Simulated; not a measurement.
## ZnO (P6_3mc): F_O, q = −1

How does the lattice of ZnO (P6_3mc) respond to F_O at charge −1, and which states lie at the filling edge? The model is a cell of 72 host atoms with 1 O taken out and 1 F put in.

Program: an electronic-structure code. Level of theory: plane-wave PAW DFT, r2SCAN; relaxation and single points of a defect supercell at fixed charge in a uniform background. Results are calculated unless marked as measured.

### 1. Set-up

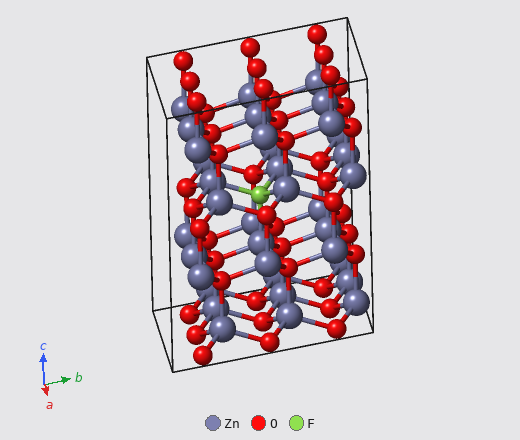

Start, viewed slightly off an axis; zinc blue, oxygen red, fluorine green. Some periodic images of atoms are drawn too.

The cell holds 72 atoms: 36 Zn, 35 O and 1 F. Its edges and angles: a = 9.705 Å, b = 9.705 Å, c = 10.424 Å, α = 90.0°, β = 90.0°, γ = 120.0°. It derives from ZnO (space group P6_3mc). Nearest the centre at fractional (0.556, 0.444, 0.440): F35 at 0.00 Å, Zn30 at 1.97 Å, Zn62 at 1.97 Å, Zn38 at 1.97 Å, Zn33 at 1.98 Å, O32 at 3.21 Å, O28 at 3.21 Å, O64 at 3.21 Å. The cell carries charge −1.

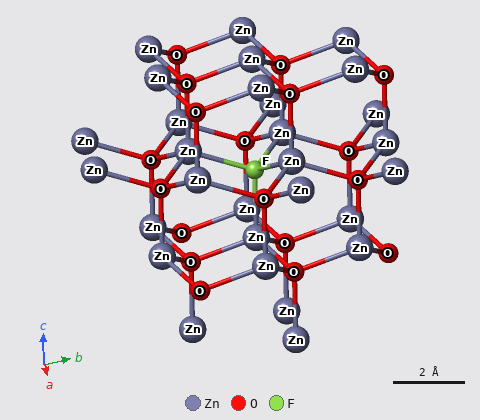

The atoms within 5 Å of the centre.

Screening for the image-charge correction: ε∞ = (5.30, 5.30, 5.34), ε0 = (10.07, 10.07, 10.93), from a response run on this crystal (DFPT, PBEsol) at that run's own cell.

The cell's shortest repeat is 9.7 Å.

### 2. Geometry, r2SCAN

Random displacements of about 0.05 Å break the site symmetry at the start, so that the relaxation can reach a distorted minimum if there is one. Forces are taken at one point at (¼, ¼, ¼). The cell holds 1 electron more than the neutral one, with a uniform background that keeps it neutral on the whole.

Input file qm1.relax/input.yaml:

```yaml
crystal:
  lattice:
    - [9.70468648, 0.0, 0.0]
    - [-4.85234324, 8.40450503, 0.0]
    - [0.0, 0.0, 10.424417]
  atoms:
    - { symbol: Zn, position: [0.22222222, 0.11111111, 0.25020876] }
    - { symbol: Zn, position: [0.11111111, 0.22222222, 0.00020876] }
    - { symbol: O, position: [0.22222222, 0.11111111, 0.43994624] }
    - { symbol: O, position: [0.11111111, 0.22222222, 0.18994624] }
    - { symbol: Zn, position: [0.22222222, 0.11111111, 0.75020876] }
    - { symbol: Zn, position: [0.11111111, 0.22222222, 0.50020876] }
    - { symbol: O, position: [0.22222222, 0.11111111, 0.93994624] }
    - { symbol: O, position: [0.11111111, 0.22222222, 0.68994624] }
    - { symbol: Zn, position: [0.22222222, 0.44444444, 0.25020876] }
    - { symbol: Zn, position: [0.11111111, 0.55555556, 0.00020876] }
    - { symbol: O, position: [0.22222222, 0.44444444, 0.43994624] }
    - { symbol: O, position: [0.11111111, 0.55555556, 0.18994624] }
    - { symbol: Zn, position: [0.22222222, 0.44444444, 0.75020876] }
    - { symbol: Zn, position: [0.11111111, 0.55555556, 0.50020876] }
    - { symbol: O, position: [0.22222222, 0.44444444, 0.93994624] }
    - { symbol: O, position: [0.11111111, 0.55555556, 0.68994624] }
    - { symbol: Zn, position: [0.22222222, 0.77777778, 0.25020876] }
    - { symbol: Zn, position: [0.11111111, 0.88888889, 0.00020876] }
    - { symbol: O, position: [0.22222222, 0.77777778, 0.43994624] }
    - { symbol: O, position: [0.11111111, 0.88888889, 0.18994624] }
    - { symbol: Zn, position: [0.22222222, 0.77777778, 0.75020876] }
    - { symbol: Zn, position: [0.11111111, 0.88888889, 0.50020876] }
    - { symbol: O, position: [0.22222222, 0.77777778, 0.93994624] }
    - { symbol: O, position: [0.11111111, 0.88888889, 0.68994624] }
    - { symbol: Zn, position: [0.55555556, 0.11111111, 0.25020876] }
    - { symbol: Zn, position: [0.44444444, 0.22222222, 0.00020876] }
    - { symbol: O, position: [0.55555556, 0.11111111, 0.43994624] }
    - { symbol: O, position: [0.44444444, 0.22222222, 0.18994624] }
    - { symbol: Zn, position: [0.55555556, 0.11111111, 0.75020876] }
    - { symbol: Zn, position: [0.44444444, 0.22222222, 0.50020876] }
    - { symbol: O, position: [0.55555556, 0.11111111, 0.93994624] }
    - { symbol: O, position: [0.44444444, 0.22222222, 0.68994624] }
    - { symbol: Zn, position: [0.55555556, 0.44444444, 0.25020876] }
    - { symbol: Zn, position: [0.44444444, 0.55555556, 0.00020876] }
    - { symbol: F, position: [0.55555556, 0.44444444, 0.43994624] }
    - { symbol: O, position: [0.44444444, 0.55555556, 0.18994624] }
    - { symbol: Zn, position: [0.55555556, 0.44444444, 0.75020876] }
    - { symbol: Zn, position: [0.44444444, 0.55555556, 0.50020876] }
    - { symbol: O, position: [0.55555556, 0.44444444, 0.93994624] }
    - { symbol: O, position: [0.44444444, 0.55555556, 0.68994624] }
    - { symbol: Zn, position: [0.55555556, 0.77777778, 0.25020876] }
    - { symbol: Zn, position: [0.44444444, 0.88888889, 0.00020876] }
    - { symbol: O, position: [0.55555556, 0.77777778, 0.43994624] }
    - { symbol: O, position: [0.44444444, 0.88888889, 0.18994624] }
    - { symbol: Zn, position: [0.55555556, 0.77777778, 0.75020876] }
    - { symbol: Zn, position: [0.44444444, 0.88888889, 0.50020876] }
    - { symbol: O, position: [0.55555556, 0.77777778, 0.93994624] }
    - { symbol: O, position: [0.44444444, 0.88888889, 0.68994624] }
    - { symbol: Zn, position: [0.88888889, 0.11111111, 0.25020876] }
    - { symbol: Zn, position: [0.77777778, 0.22222222, 0.00020876] }
    - { symbol: O, position: [0.88888889, 0.11111111, 0.43994624] }
    - { symbol: O, position: [0.77777778, 0.22222222, 0.18994624] }
    - { symbol: Zn, position: [0.88888889, 0.11111111, 0.75020876] }
    - { symbol: Zn, position: [0.77777778, 0.22222222, 0.50020876] }
    - { symbol: O, position: [0.88888889, 0.11111111, 0.93994624] }
    - { symbol: O, position: [0.77777778, 0.22222222, 0.68994624] }
    - { symbol: Zn, position: [0.88888889, 0.44444444, 0.25020876] }
    - { symbol: Zn, position: [0.77777778, 0.55555556, 0.00020876] }
    - { symbol: O, position: [0.88888889, 0.44444444, 0.43994624] }
    - { symbol: O, position: [0.77777778, 0.55555556, 0.18994624] }
    - { symbol: Zn, position: [0.88888889, 0.44444444, 0.75020876] }
    - { symbol: Zn, position: [0.77777778, 0.55555556, 0.50020876] }
    - { symbol: O, position: [0.88888889, 0.44444444, 0.93994624] }
    - { symbol: O, position: [0.77777778, 0.55555556, 0.68994624] }
    - { symbol: Zn, position: [0.88888889, 0.77777778, 0.25020876] }
    - { symbol: Zn, position: [0.77777778, 0.88888889, 0.00020876] }
    - { symbol: O, position: [0.88888889, 0.77777778, 0.43994624] }
    - { symbol: O, position: [0.77777778, 0.88888889, 0.18994624] }
    - { symbol: Zn, position: [0.88888889, 0.77777778, 0.75020876] }
    - { symbol: Zn, position: [0.77777778, 0.88888889, 0.50020876] }
    - { symbol: O, position: [0.88888889, 0.77777778, 0.93994624] }
    - { symbol: O, position: [0.77777778, 0.88888889, 0.68994624] }
  host:
    repeats: [3, 3, 2]
    atoms:
      - { symbol: Zn, position: [0.66666667, 0.33333333, 0.50041752] }
      - { symbol: Zn, position: [0.33333333, 0.66666667, 0.00041752] }
      - { symbol: O, position: [0.66666667, 0.33333333, 0.87989248] }
      - { symbol: O, position: [0.33333333, 0.66666667, 0.37989248] }
total_charge: -1
basis:
  ecutwfc: 500
  xc_grid: 2
hamiltonian:
  xc: r2scan
  pseudopotentials: { kind: paw, paw: { folder: soft_1 } }
kpoints:
  mp_grid: { grid: [1, 1, 1], shift: [0.25, 0.25, 0.25] }
scf:
  occupations: { method: fixed }
  max_iter: 60
output:
  forces: true
  charged_corrections:
    epsilon: [5.3, 5.3, 5.34]
    static_epsilon: [10.07, 10.07, 10.93]
    defect_position: [0.555556, 0.444444, 0.439946]
relax:
  f_tol: 0.02
  max_steps: 80
  random_displacement: { amplitude: 0.05, seed: 9248 }
checkpoint:
  write: "../qm1.relax.run"
  compress: false
  write_wavefunctions: true
  write_every: 100000
```

Launch:

```bash
> dft run input.yaml --threads 4 --pin off --max-ram 15073MiB --backend cpu --events-out ev --progress --plain --runs-dir out
```

Numbers of over 12 decimals in the logs are rounded to 6 here.

Output:

```text
[... repeated set-up lines and file paths are left out, and long positions are rounded to six places ...]
Engine: dft, aarch64-unknown-linux-gnu
Pseudopotentials: kind: paw
Pseudopotential: Zn, paw, valence charge 12, recommended cutoff 500 eV (meta_gga), soft_1/Zn.paw
Pseudopotential: O, paw, valence charge 6, recommended cutoff 500 eV (meta_gga), soft_1/O.paw
Pseudopotential: F, paw, valence charge 7, recommended cutoff 500 eV (meta_gga), soft_1/F.paw
Functional definition: r2SCAN
  parameter k0 = 0.174
  parameter k1 = 0.065
  parameter a1 = 4.9479
  exchange = r2scan_x(k0 = k0, k1 = k1, a1 = a1)
  correlation = r2scan_c
Crystal: 72 atoms, lattice volume = 850.248 Å³
Basis set: ecut = 500 eV, 21561 PW (Γ), exchange–correlation on 144×144×160 points (8 copies of the dense FFT grid, shifted against one another)
Bands: 397, of which v1, the nominal top of the filled ones, is band 325 counted from 1 (324 counted from 0)
Symmetry: 1 space group operations
k-points: 1
Non-local potential: Zn, projectors of the file, l = 0: 2, l = 1: 2, l = 2: 3, l = 3: 1
Non-local potential: O, projectors of the file, l = 0: 2, l = 1: 2, l = 2: 1
Non-local potential: F, projectors of the file, l = 0: 2, l = 1: 2, l = 2: 1
PAW form: soft (Blöchl's): semilocal exchange-correlation on the pseudo side does not see the compensation charge
PAW frozen core: Zn, regenerated for the run's functional (the file was generated under x = pbe(κ = 0.804, μ = 0.219515), c = pbe(β = 0.066725))
PAW frozen core: O, regenerated for the run's functional (the file was generated under x = pbe(κ = 0.804, μ = 0.219515), c = pbe(β = 0.066725))
PAW frozen core: F, regenerated for the run's functional (the file was generated under x = pbe(κ = 0.804, μ = 0.219515), c = pbe(β = 0.066725))
PAW one-centre angular grid: Zn, 590 points (default); XC on 160 Gauss nodes
PAW one-centre angular grid: O, 302 points (default); XC on 160 Gauss nodes
PAW one-centre angular grid: F, 302 points (default); XC on 160 Gauss nodes
Initial density: superposition of atomic densities (chi_scale 0.1, normalization cell, long waves kept (reshape's long-wave potential 0.35 eV rms))
Initial wavefunctions: pseudopotential atomic-orbital guess
Functional: x = r2scan, c = r2scan; τ floored in thin density (d = 2e-4 eV/Å³)
SCF iter   1: F=—  HF=-140471.351766 eV  |F-HF|=—  |Δ(HF+E_count)|=         —  Δρ=1.33e-1  dr2=1.03e2  dr2_τ=2.32e0  ethr=3.10e-3  ⟨swp⟩=4.0  Hψ=1451  notcnv=0  defer=70
preconditioner: auto → Resta (q_TF=auto, 2.609 Å⁻¹)  ε∞=5.8  [insulator: Δε(μ)=0.814 eV  Ē_g=14.848 eV  n_scr=242 (ndim 8)  ℏωp=32.5 eV  f_vac=0.000  ε∞_Penn≈5.8]
SCF iter   2: F=—  HF=-140448.837880 eV  |F-HF|=—  |Δ(HF+E_count)|=    2.25e1  Δρ=3.75e-2  dr2=1.00e1  dr2_τ=8.77e-1  ethr=3.10e-3  ⟨swp⟩=4.0  Hψ=1347  notcnv=0  defer=70
SCF iter   3: F=—  HF=-140447.353029 eV  |F-HF|=—  |Δ(HF+E_count)|=    1.48e0  Δρ=2.21e-2  dr2=4.25e0  dr2_τ=1.01e-1  ethr=1.54e-3  ⟨swp⟩=2.0  Hψ=762  notcnv=0  defer=69
SCF iter   4: F=—  HF=-140447.113398 eV  |F-HF|=—  |Δ(HF+E_count)|=   2.40e-1  Δρ=9.35e-3  dr2=4.03e-1  dr2_τ=1.46e-2  ethr=6.54e-4  ⟨swp⟩=3.0  Hψ=764  notcnv=0  defer=70
SCF iter   5: F=—  HF=-140447.260638 eV  |F-HF|=—  |Δ(HF+E_count)|=   1.47e-1  Δρ=5.22e-3  dr2=1.38e-1  dr2_τ=1.19e-2  ethr=6.20e-5  ⟨swp⟩=3.0  Hψ=948  notcnv=0  defer=70
SCF iter   6: F=—  HF=-140447.213593 eV  |F-HF|=—  |Δ(HF+E_count)|=   4.70e-2  Δρ=1.80e-3  dr2=1.71e-2  dr2_τ=1.27e-3  ethr=2.12e-5  ⟨swp⟩=2.0  Hψ=657  notcnv=0  defer=70
SCF iter   7: F=—  HF=-140447.214630 eV  |F-HF|=—  |Δ(HF+E_count)|=   1.04e-3  Δρ=5.64e-4  dr2=1.72e-3  dr2_τ=1.39e-4  ethr=2.64e-6  ⟨swp⟩=2.0  Hψ=761  notcnv=0  defer=70
SCF iter   8: F=—  HF=-140447.215557 eV  |F-HF|=—  |Δ(HF+E_count)|=   9.27e-4  Δρ=2.71e-4  dr2=4.27e-4  dr2_τ=3.22e-5  ethr=2.64e-7  ⟨swp⟩=2.0  Hψ=657  notcnv=0  defer=70
SCF iter   9: F=—  HF=-140447.215510 eV  |F-HF|=—  |Δ(HF+E_count)|=   4.69e-5  Δρ=1.23e-4  dr2=7.26e-5  dr2_τ=4.60e-6  ethr=6.57e-8  ⟨swp⟩=2.0  Hψ=646  notcnv=0  defer=70
SCF iter  10: F=-140447.215489 eV  HF=-140447.215490 eV  |F-HF|=8.92e-7  |Δ(HF+E_count)|=   2.00e-5  Δρ=2.98e-5  dr2=6.58e-6  dr2_τ=3.24e-7  ethr=1.54e-9  ⟨swp⟩=3.0  Hψ=1670  notcnv=0
SCF 1 converged in 10 iterations: F = -140447.215489 eV  dr2 = 6.58e-6
  greatest PAW one-centre occupation: 0.988 electrons in one spin orbital (limit 2), on the Zn atom at site 32 (counted from 0), in its partial waves of l = 2
relax step   1: F+E_penalty+E_count = -140447.21548870 eV  Δ(F+E_penalty+E_count) = +0.000e0 eV  max|allowed force component| = 2.310e0 eV/Å  Δτ_max = 0.0000 Å  (10 SCF iters, dr2 threshold 1.00e-5 eV, accepted)
[... the SCF cycles and remarks between the steps are left out from here to the last step ...]
relax step   2: F+E_penalty+E_count = -140448.16719441 eV  Δ(F+E_penalty+E_count) = -9.517e-1 eV  max|allowed force component| = 1.447e0 eV/Å  Δτ_max = 0.0811 Å  (6 SCF iters, dr2 threshold 1.00e-4 eV, accepted)
relax step   3: F+E_penalty+E_count = -140448.96843265 eV  Δ(F+E_penalty+E_count) = -8.012e-1 eV  max|allowed force component| = 1.196e-1 eV/Å  Δτ_max = 0.1447 Å  (7 SCF iters, dr2 threshold 1.00e-4 eV, accepted)
relax step   4: F+E_penalty+E_count = -140448.96616355 eV  Δ(F+E_penalty+E_count) = +2.269e-3 eV  max|allowed force component| = 7.098e-2 eV/Å  Δτ_max = 0.0321 Å  (7 SCF iters, dr2 threshold 8.93e-7 eV, rejected (line search))
relax step   5: F+E_penalty+E_count = -140448.97551273 eV  Δ(F+E_penalty+E_count) = -7.080e-3 eV  max|allowed force component| = 3.694e-2 eV/Å  Δτ_max = 0.0160 Å  (8 SCF iters, accepted)
SCF iter   1: F=—  HF=-140448.974300 eV  |F-HF|=—  |Δ(HF+E_count)|=         —  Δρ=4.25e-4  dr2=7.91e-4  dr2_τ=3.92e-3  ethr=7.09e-7  ⟨swp⟩=5.0  Hψ=903  notcnv=0  defer=70
SCF iter   2: F=—  HF=-140448.975186 eV  |F-HF|=—  |Δ(HF+E_count)|=   8.86e-4  Δρ=2.20e-4  dr2=1.71e-4  dr2_τ=5.92e-6  ethr=1.22e-7  ⟨swp⟩=2.0  Hψ=760  notcnv=0  defer=70
SCF iter   3: F=—  HF=-140448.975177 eV  |F-HF|=—  |Δ(HF+E_count)|=   8.33e-6  Δρ=6.06e-5  dr2=2.06e-5  dr2_τ=1.78e-6  ethr=2.63e-8  ⟨swp⟩=2.0  Hψ=655  notcnv=0  defer=67
SCF iter   4: F=—  HF=-140448.975885 eV  |F-HF|=—  |Δ(HF+E_count)|=   7.08e-4  Δρ=1.99e-5  dr2=2.36e-6  dr2_τ=2.12e-7  ethr=3.16e-9  ⟨swp⟩=2.0  Hψ=655  notcnv=0  defer=67
SCF iter   5: F=—  HF=-140448.975886 eV  |F-HF|=—  |Δ(HF+E_count)|=   2.52e-7  Δρ=7.46e-6  dr2=5.05e-7  dr2_τ=1.76e-8  ethr=3.63e-10  ⟨swp⟩=2.0  Hψ=655  notcnv=0  defer=67
SCF iter   6: F=—  HF=-140448.975886 eV  |F-HF|=—  |Δ(HF+E_count)|=   1.97e-8  Δρ=4.29e-6  dr2=1.55e-7  dr2_τ=4.86e-9  ethr=7.78e-11  ⟨swp⟩=2.0  Hψ=655  notcnv=0  defer=67
SCF iter   7: F=-140448.975886 eV  HF=-140448.975886 eV  |F-HF|=1.14e-9  |Δ(HF+E_count)|=   2.77e-8  Δρ=9.95e-7  dr2=5.90e-9  dr2_τ=3.09e-10  ethr=1.54e-11  ⟨swp⟩=4.0  Hψ=1340  notcnv=0
SCF 6 converged in 7 iterations: F = -140448.975886 eV  dr2 = 5.90e-9
relax step   6: F+E_penalty+E_count = -140448.97588565 eV  Δ(F+E_penalty+E_count) = -3.729e-4 eV  max|allowed force component| = 2.897e-3 eV/Å  Δτ_max = 0.0062 Å  (7 SCF iters, accepted)
NSCF: frozen V_eff on 1 k-points
the band table was solved once a step of the walk had ended and its energy, with any forces and stress, was formed, with the checks that follow a solve (1562 applications of the Hamiltonian). They found nothing against the state; [...]
iter 1 solved again at ethr=1.00e-12 eV; its pass at ethr=3.10e-3 eV (dr2=5.90e-9 eV) is discarded
SCF iter   1: F=—  HF=-140448.975886 eV  |F-HF|=—  |Δ(HF+E_count)|=         —  Δρ=9.94e-7  dr2=5.89e-9  dr2_τ=3.09e-10  ethr=1.00e-12  ⟨swp⟩=2.0  Hψ=1428  notcnv=0
SCF iter   2: F=-140448.975886 eV  HF=-140448.975886 eV  |F-HF|=0.00e0  |Δ(HF+E_count)|=   1.86e-9  Δρ=5.72e-7  dr2=2.68e-9  dr2_τ=9.03e-11  ethr=1.00e-12  ⟨swp⟩=3.0  Hψ=836  notcnv=0
SCF 7 converged in 2 iterations: F = -140448.975886 eV  dr2 = 2.68e-9
NSCF: frozen V_eff on 1 k-points
the band table was solved once a step of the walk had ended and its energy, with any forces and stress, was formed, with the checks that follow a solve (1121 applications of the Hamiltonian). They found nothing against the state; [...]
SCF converged after 2 iterations
Free energy (F): -140448.975886 eV
Harris-Foulkes:  -140448.975886 eV  (|F-HF|=0.00e0)
Internal energy: -140448.975886 eV  (E = F + TS)
E sigma→0 (E₀):  -140448.975886 eV
Fermi energy:    9.428872 eV
--- Per-component energies (eV) ---
  E_band       = 834.768932
  E_kinetic    = 11392.479061
  E_local      = -80296.745521  (includes V_loc(G=0)·N_el)
  E_nonlocal   = 31849.487623
  E_hartree    = 30287.383447
  E_xc         = -5062.835891
  E_vxc        = -5513.637759  (∫ρ·V_xc dr)
  E_paw        = -75048.739866  (= ΣΔE_a)
  E_vpaw       = -17497.185415  (= ΣTr[D̂ρ^β])
  E_aug_tail   = 0.011643  (compensation charges beyond the density's cutoff)
  E_vtau       = 325.591960  (kinetic-family band-sum trace: ∫τ·v_τ [+ j·A + Jᵃ·Aᵃ] dr)
  E_ewald      = -53562.292845
  E_core_change = -7.723538  (= ΣΔE_core)
  E_smearing   = -0.000000  (= −TS)
  E_closure    = 0.000000  (closes the sum)
  E_deformation_potential = -14.118851  (in the stress; not in F)
  Σ components = -140448.975886   (vs F -140448.975886, Δ=0.00e0)
--- Forces (eV/Å), atoms counted from 1 ---
  atom   1  Zn    -0.00003978    -0.00164315     0.00079806
  atom   2  Zn     0.00096253     0.00004172    -0.00047948
  [... 25 atoms left out ...]
  atom  28  O      0.00017845     0.00099996    -0.00089575
  [... 1 atom left out ...]
  atom  30  Zn     0.00126888     0.00073409    -0.00188322
  [... 1 atom left out ...]
  atom  32  O      0.00012133     0.00052270     0.00117407
  atom  33  Zn     0.00082552     0.00031732    -0.00009555
  [... 1 atom left out ...]
  atom  35  F     -0.00112990    -0.00152916     0.00308883
  [... 2 atoms left out ...]
  atom  38  Zn     0.00055913     0.00199335    -0.00186439
  [... 1 atom left out ...]
  atom  40  O     -0.00024573    -0.00073238     0.00117189
  [... 19 atoms left out ...]
  atom  60  O     -0.00005765    -0.00002892    -0.00099357
  [... 1 atom left out ...]
  atom  62  Zn     0.00037863     0.00123743    -0.00190051
  [... 1 atom left out ...]
  atom  64  O      0.00049887    -0.00061204     0.00136641
  [... 8 atoms left out ...]
  max |Σ_I F_I| component: 1.43e-2 eV/Å
--- Charged-cell corrections in eV (Makov–Payne, q = -1.000 e, ε = [10.070, 10.070, 10.930]) ---
  F (periodic)     = -140448.975886  (uncorrected; the corrections below are reported, never added to it)
  E_corr1          = +0.209311  (monopole, q²α_M/2ε̄L, of the cell on which ε is isotropic)
  F Makov-Payne    = -140448.766574  (F + E_corr1; no measured alignment; for a localised charge, not one spread in a band: unchecked)
  no potential alignment in this run, which stands beside a crystal: run the host's input off dft write-host-input, and read the two finished runs by dft place-levels (neither reads a slab, a wire or a sheet, whose cell leaves a vacuum)
--- Band table (eV) ---
  k-point 0: bands = ["-18.1754", "-12.1093", "-11.9961", "-11.9876", [... 389 left out ...] "17.7483", "17.7802", "17.7974", "17.8217"]
--- Relaxed structure (6 steps of the walk, 5 accepted, 0 SCFs on fresh bases) ---
  F+E_penalty+E_count = -140448.97588565 eV   max|allowed force component| = 2.897e-3 eV/Å
  atoms:
    - { symbol: Zn, position: [0.221102, 0.111680, 0.249365] }
    - { symbol: Zn, position: [0.111033, 0.222758, 0.000491] }
    [... 25 atoms left out ...]
    - { symbol: O, position: [0.444088, 0.222161, 0.191068] }
    [... 1 atom left out ...]
    - { symbol: Zn, position: [0.435144, 0.203199, 0.506516] }
    [... 1 atom left out ...]
    - { symbol: O, position: [0.444742, 0.224059, 0.691365] }
    - { symbol: Zn, position: [0.555778, 0.445542, 0.231788] }
    [... 1 atom left out ...]
    - { symbol: F, position: [0.556594, 0.444882, 0.440240] }
    [... 2 atoms left out ...]
    - { symbol: Zn, position: [0.435475, 0.565949, 0.506381] }
    [... 1 atom left out ...]
    - { symbol: O, position: [0.444761, 0.556343, 0.691485] }
    [... 19 atoms left out ...]
    - { symbol: O, position: [0.779125, 0.557320, 0.191090] }
    [... 1 atom left out ...]
    - { symbol: Zn, position: [0.798697, 0.566489, 0.506807] }
    [... 1 atom left out ...]
    - { symbol: O, position: [0.777072, 0.556317, 0.691665] }
    [... 8 atoms left out ...]
```

It took 3.7 min on 4 threads of Arm Neoverse V2, shared host; peak memory 2.8 GiB; 14 min of CPU time.

[end of part 1 of 2]

[Logs are printed without paths, hosts, clocks, repeated set-up lines and the standing remarks that a program may print on its own settings, such as how far it seeks lower states.]

[Hosts, paths, dates, database ids (printed as entryN), source tags and the programs' standing remarks are cut or masked in the printed files.]

[A defect's name tells the site on which it was built; relaxed atoms can leave that site.]

[For some hosts the program warned that the k-mesh of the response run may be too coarse for force constants and the static dielectric constant; such warnings are not shown here.]
